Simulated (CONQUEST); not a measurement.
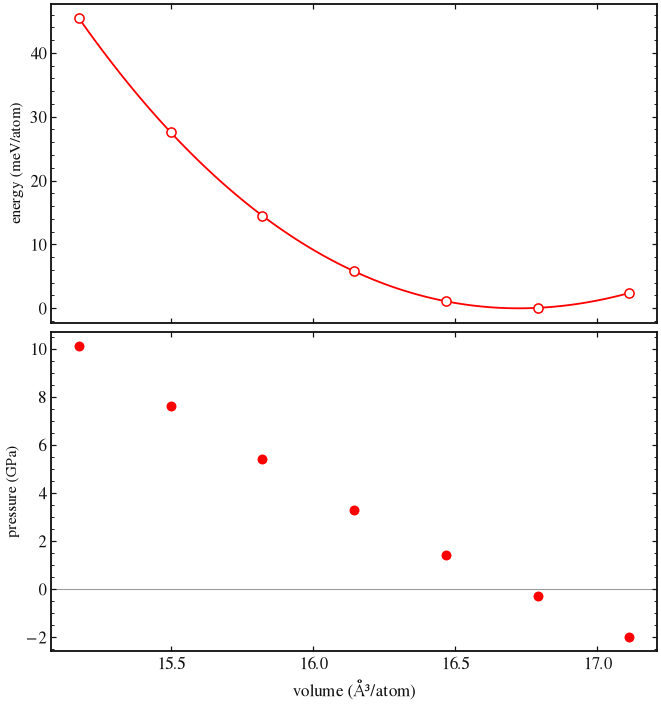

The plot gives the computed energy and pressure against volume for P, space group R-3m (No. 166).

Cell as given: a = 3.451 Å, b = 5.978 Å, c = 9.389 Å, α = 90.00°, β = 90.00°, γ = 90.00°; 12 atoms.

How it was computed, with CONQUEST 1.3: DFT in numerical atomic orbitals with pseudopotentials, no spin polarisation; energies at scaled volumes of the given cell, shape and fractions fixed, counted from the fit's minimum, third-order Birch-Murnaghan fit. Level: PBE.

- k mesh: 8×5×3
- occupations: Fermi–Dirac
- smearing width: 0.05 eV
- potentials: PseudoDojo NC PBE
- program settings: basis DZP, grid points 36,60,96

Q: How stiff is the solid, and where is its volume at rest?

A: A third-order Birch–Murnaghan fit gives V0 = 16.72 Å³/atom, B0 = 87.9 GPa and B′ = 3.5.

Q: What does the pressure do across the range?

A: It falls from 10.09 GPa at volume 15.18 Å³/atom to −1.98 GPa at 17.11 Å³/atom, and changes sign near 16.74 Å³/atom.

Keep in mind: shape and atomic fractions are frozen while scaling, which makes layered, chain and framework solids too stiff.

The computed values:

```json
{"volume (Å³/atom)": "15.18", "energy (meV/atom)": "45.40", "pressure (GPa)": "10.09"}
{"volume (Å³/atom)": "15.50", "energy (meV/atom)": "27.61", "pressure (GPa)": "7.62"}
{"volume (Å³/atom)": "15.82", "energy (meV/atom)": "14.44", "pressure (GPa)": "5.39"}
{"volume (Å³/atom)": "16.14", "energy (meV/atom)": "5.78", "pressure (GPa)": "3.29"}
{"volume (Å³/atom)": "16.47", "energy (meV/atom)": "1.15", "pressure (GPa)": "1.41"}
{"volume (Å³/atom)": "16.79", "energy (meV/atom)": "0.04", "pressure (GPa)": "-0.27"}
{"volume (Å³/atom)": "17.11", "energy (meV/atom)": "2.41", "pressure (GPa)": "-1.98"}
```

The PBE equation of state behind this needed 7.4 min of wall time on one thread of AMD EPYC 9R14 (Zen 4). The host was shared with other jobs.
